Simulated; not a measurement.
# Bi: biaxial against axial strain, part 2 of 2

The task, for Bi: strain the cell in the xy plane and along z independently.

DFT LDA, scalar-relativistic, plane waves, PAW. The steps go on from the part before.

## (17) Point p = 0.000, q = -0.015

input.yaml

```yaml
crystal:
  lattice:
    - [-1.9814305318, 1.9814305318, 1.9517090738]
    - [1.9814305318, -1.9814305318, 1.9517090738]
    - [1.9814305318, 1.9814305318, -1.9517090738]
  atoms:
    - { symbol: Bi, position: [0.0, 0.0, 0.0] }
basis:
  ecutwfc: 420
kpoints:
  mp_grid: { grid: [18, 18, 18] }
hamiltonian:
  xc: lda
scf:
  occupations: { method: gaussian, width: 0.15 }
output:
  forces: true
  stress: true
  eigenvalues: true
```

The log of the run, shortened:

```text
[...]
SCF converged after 6 iterations
Free energy (F): -12085.755405 eV
[...]
E sigma→0 (E₀):  -12085.750634 eV
Entropy (-TS):   -0.009541 eV (-9.541 meV/atom)
Fermi energy:    11.649233 eV
[...]
--- Forces (eV/Å), atoms counted from 1 ---
  atom   1  Bi    -0.00000000    -0.00000000     0.00000000
[...]
--- Stress (GPa, compression-positive) ---
       -2.510161       0.000000       0.000000
        0.000000      -2.510161       0.000000
        0.000000       0.000000      -2.451243
  P = ⅓ Tr σ = -2.4905 GPa (-24.905 kbar)
--- Band table (eV; the first three rows and the last of 480) ---
  k-point 0: bands = ["-11.2775", "-11.2732", "-11.2732", "-11.1397", "-11.1326", "-2.0190", "16.7674", "16.7674", "16.8381", "21.0140", "22.1378", "22.1378"]
[...]
```

Wall time 3.5 s (1 thread of an x86-64 CPU, shared host); peak memory 0.49 GiB.

## (18) Point p = 0.000, q = 0.015

input.yaml

```yaml
crystal:
  lattice:
    - [-1.9814305318, 1.9814305318, 2.0111519898]
    - [1.9814305318, -1.9814305318, 2.0111519898]
    - [1.9814305318, 1.9814305318, -2.0111519898]
  atoms:
    - { symbol: Bi, position: [0.0, 0.0, 0.0] }
basis:
  ecutwfc: 420
kpoints:
  mp_grid: { grid: [18, 18, 18] }
hamiltonian:
  xc: lda
scf:
  occupations: { method: gaussian, width: 0.15 }
output:
  forces: true
  stress: true
  eigenvalues: true
```

The log of the run, shortened:

```text
Warning: RAYON_NUM_THREADS=1 ignored (pool sized by the plan → 1); use --threads N
[...]
[... 3 set-up lines as earlier in the session ...]
[...]
Crystal: 1 atoms, lattice volume = 31.584 Å³
Basis set: ecut = 420 eV, 611 PW (Γ)
Bands: 12, of which v1, the nominal top of the filled ones, is band 8 counted from 1 (7 counted from 0)
[... 1 set-up line as earlier in the session ...]
Space group: I4/mmm (ITA 139), of the structure as read, at distance tolerance 3.2e-5 Å
k-points: 480 of 5832
[...]
SCF iter   1: F=—  HF=-12085.737443 eV  |F-HF|=—  |Δ(HF+E_count)|=         —  Δρ=3.02e-3  dr2=1.46e-3  ethr=1.77e-3  ⟨swp⟩=5.2  Hψ=31838  notcnv=0
[...]
SCF iter   6: F=-12085.736575 eV  HF=-12085.736575 eV  |F-HF|=1.01e-7  |Δ(HF+E_count)|=   7.51e-7  Δρ=2.07e-5  dr2=9.84e-8  ethr=6.67e-10  ⟨swp⟩=5.9  Hψ=30227  notcnv=0
[...]
SCF converged after 6 iterations
Free energy (F): -12085.736575 eV
[...]
E sigma→0 (E₀):  -12085.731848 eV
Entropy (-TS):   -0.009454 eV (-9.454 meV/atom)
Fermi energy:    11.153609 eV
[...]
--- Forces (eV/Å), atoms counted from 1 ---
  atom   1  Bi    -0.00000000     0.00000000     0.00000000
[...]
--- Stress (GPa, compression-positive) ---
       -3.876353      -0.000000       0.000000
       -0.000000      -3.876353       0.000000
        0.000000       0.000000      -3.999259
  P = ⅓ Tr σ = -3.9173 GPa (-39.173 kbar)
--- Band table (eV; the first three rows and the last of 480) ---
  k-point 0: bands = ["-11.7393", "-11.7393", "-11.7355", "-11.6155", "-11.6097", "-2.3002", "16.0517", "16.1072", "16.1072", "20.1410", "21.5852", "21.7587"]
[...]
```

Wall time 3.5 s (1 thread of an x86-64 CPU, shared host); peak memory 0.5 GiB.

## (19) Point p = 0.015, q = -0.030

input.yaml

```yaml
crystal:
  lattice:
    - [-2.0111519898, 2.0111519898, 1.9219876158]
    - [2.0111519898, -2.0111519898, 1.9219876158]
    - [2.0111519898, 2.0111519898, -1.9219876158]
  atoms:
    - { symbol: Bi, position: [0.0, 0.0, 0.0] }
basis:
  ecutwfc: 420
kpoints:
  mp_grid: { grid: [18, 18, 18] }
hamiltonian:
  xc: lda
scf:
  occupations: { method: gaussian, width: 0.15 }
output:
  forces: true
  stress: true
  eigenvalues: true
```

The log of the run, shortened:

```text
Warning: RAYON_NUM_THREADS=1 ignored (pool sized by the plan → 1); use --threads N
[...]
[... 3 set-up lines as earlier in the session ...]
[...]
Crystal: 1 atoms, lattice volume = 31.096 Å³
Basis set: ecut = 420 eV, 619 PW (Γ)
Bands: 12, of which v1, the nominal top of the filled ones, is band 8 counted from 1 (7 counted from 0)
[... 2 set-up lines as earlier in the session ...]
k-points: 480 of 5832
[...]
SCF iter   1: F=—  HF=-12085.748007 eV  |F-HF|=—  |Δ(HF+E_count)|=         —  Δρ=3.06e-3  dr2=1.48e-3  ethr=1.77e-3  ⟨swp⟩=5.1  Hψ=31796  notcnv=0
[...]
SCF iter   6: F=-12085.747144 eV  HF=-12085.747144 eV  |F-HF|=6.33e-8  |Δ(HF+E_count)|=   4.40e-7  Δρ=1.66e-5  dr2=6.28e-8  ethr=6.67e-10  ⟨swp⟩=5.8  Hψ=29806  notcnv=0
[...]
SCF converged after 6 iterations
Free energy (F): -12085.747144 eV
[...]
E sigma→0 (E₀):  -12085.743082 eV
Entropy (-TS):   -0.008126 eV (-8.126 meV/atom)
Fermi energy:    11.409671 eV
[...]
--- Forces (eV/Å), atoms counted from 1 ---
  atom   1  Bi    -0.00000000     0.00000000    -0.00000000
[...]
--- Stress (GPa, compression-positive) ---
       -3.253282      -0.000000       0.000000
       -0.000000      -3.253282       0.000000
        0.000000      -0.000000      -3.080119
  P = ⅓ Tr σ = -3.1956 GPa (-31.956 kbar)
--- Band table (eV; the first three rows and the last of 480) ---
  k-point 0: bands = ["-11.5063", "-11.4940", "-11.4940", "-11.3790", "-11.3574", "-2.1559", "16.3638", "16.3638", "16.6017", "20.5650", "21.8212", "21.8212"]
[...]
```

It took 3.6 s on 1 thread of an x86-64 CPU, shared host; peak memory 0.49 GiB.

## (20) At p = 0.015, q = 0.000

input.yaml

```yaml
crystal:
  lattice:
    - [-2.0111519898, 2.0111519898, 1.9814305318]
    - [2.0111519898, -2.0111519898, 1.9814305318]
    - [2.0111519898, 2.0111519898, -1.9814305318]
  atoms:
    - { symbol: Bi, position: [0.0, 0.0, 0.0] }
basis:
  ecutwfc: 420
kpoints:
  mp_grid: { grid: [18, 18, 18] }
hamiltonian:
  xc: lda
scf:
  occupations: { method: gaussian, width: 0.15 }
output:
  forces: true
  stress: true
  eigenvalues: true
```

The log of the run, shortened:

```text
[...]
SCF converged after 6 iterations
Free energy (F): -12085.724090 eV
[...]
E sigma→0 (E₀):  -12085.719421 eV
Entropy (-TS):   -0.009337 eV (-9.337 meV/atom)
Fermi energy:    10.913857 eV
[...]
--- Forces (eV/Å), atoms counted from 1 ---
  atom   1  Bi    -0.00000000    -0.00000000    -0.00000000
[...]
--- Stress (GPa, compression-positive) ---
       -4.568967       0.000000       0.000000
        0.000000      -4.568967      -0.000000
        0.000000       0.000000      -4.518086
  P = ⅓ Tr σ = -4.5520 GPa (-45.520 kbar)
--- Band table (eV; the first three rows and the last of 480) ---
  k-point 0: bands = ["-11.9663", "-11.9629", "-11.9629", "-11.8478", "-11.8415", "-2.4379", "15.7270", "15.7270", "15.7895", "19.7180", "21.4027", "21.4027"]
[...]
```

Run time: 3.8 s. Hardware: 1 thread of an x86-64 CPU, shared host; peak memory 0.5 GiB.

## (21) The scan collected

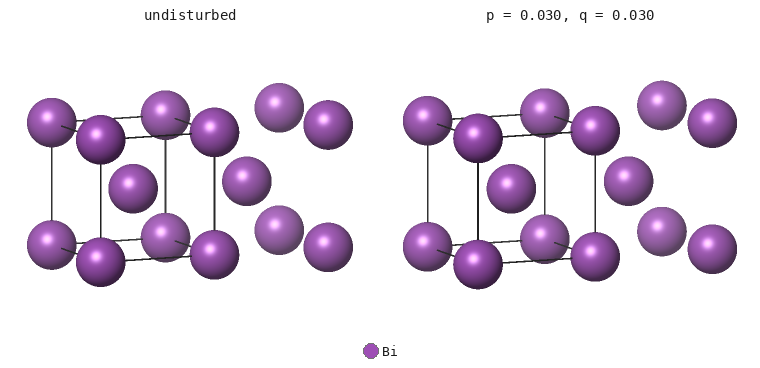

The undisturbed cell and the costliest point of the scan, at one scale, with neighbouring cells.

Energy above the undisturbed cell in meV/atom; points alike by symmetry are filled in, and a dash was not computed:

```
 p \ q  -0.030  -0.015  0.000  0.015  0.030
-0.030   -12.9   -17.2  -18.4  -16.8  -12.7
-0.015   -18.9       –  -14.3      –    0.7
 0.000   -14.2    -8.3    0.0   10.5   23.3
 0.015     0.0       –   23.0      –      –
 0.030    22.7       –   53.7      –   91.7
```

Pressure in GPa:

```
 p \ q  -0.030  -0.015  0.000  0.015  0.030
-0.030     2.2     1.1    0.1   -0.8   -1.6
-0.015     0.1       –   -1.7      –   -3.2
 0.000    -1.7    -2.5   -3.2   -3.9   -4.5
 0.015    -3.2       –   -4.6      –      –
 0.030    -4.5       –   -5.7      –   -6.7
```

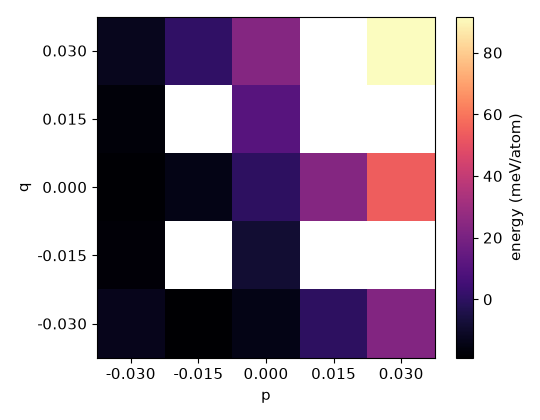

The energy map; blank cells were not computed.

## (22) Outcome

This closing draws on all 2 parts.

| quantity | value |
| --- | --- |
| highest point | 91.7 meV/atom at (p, q) = (0.030, 0.030) |
| lowest point away from the origin | -18.9 meV/atom at (-0.015, -0.030) |

Of the points run, the lowest is (-0.015, -0.030), 18.9 meV/atom below the undisturbed cell, which was taken as given and not relaxed at this level. At |p| = |q| = 0.030, points where p and q have the same sign cost 39.4 meV/atom on average, those of opposite sign 5.0: stretching in the plane is cheaper with a contraction along z. The runs treat Bi without spin-orbit coupling.
